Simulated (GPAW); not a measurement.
# Bands of CdSe along high-symmetry lines

CdSe, cubic, space group F4̄3m (No. 216), a = 6.141 Å. The plot shows bands taken from a PBE calculation by GPAW (a plane-wave cutoff of 450 eV). Dots are the computed points. Zero is the top of the valence band.

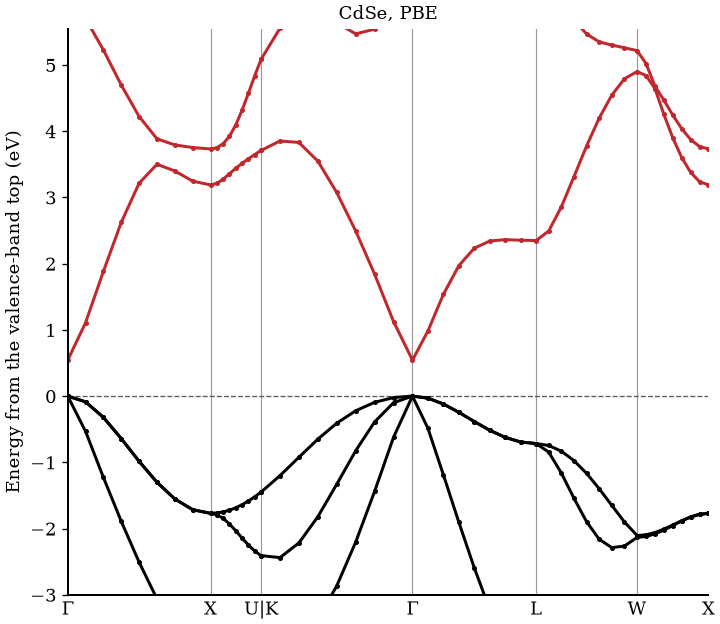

**Where on the path does the valence band peak?** At Γ.

**Where does the lowest empty state lie?** At Γ.

**Is the gap on this path direct, and how large is it?** Direct, 0.54 eV.

Gaps from PBE tend to fall short of measured ones, often by a third or more. The run leaves out spin–orbit coupling, which splits some of these bands by up to a few tenths of an eV.

Measured cost of this study's runs, whether or not they are used above (GPAW, PBE, CdSe, 2 atoms, cutoff 450 eV), all on 4 MPI ranks of Intel Xeon 6975P-C (Granite Rapids), shared host:

| run | k-mesh | wall time |
| --- | --- | --- |
| SCF | 6×6×6 | 7.6 s |
| bands | – | 11 s |

Each time is that of one step. Some steps read the files of earlier runs, which need not all be listed here.
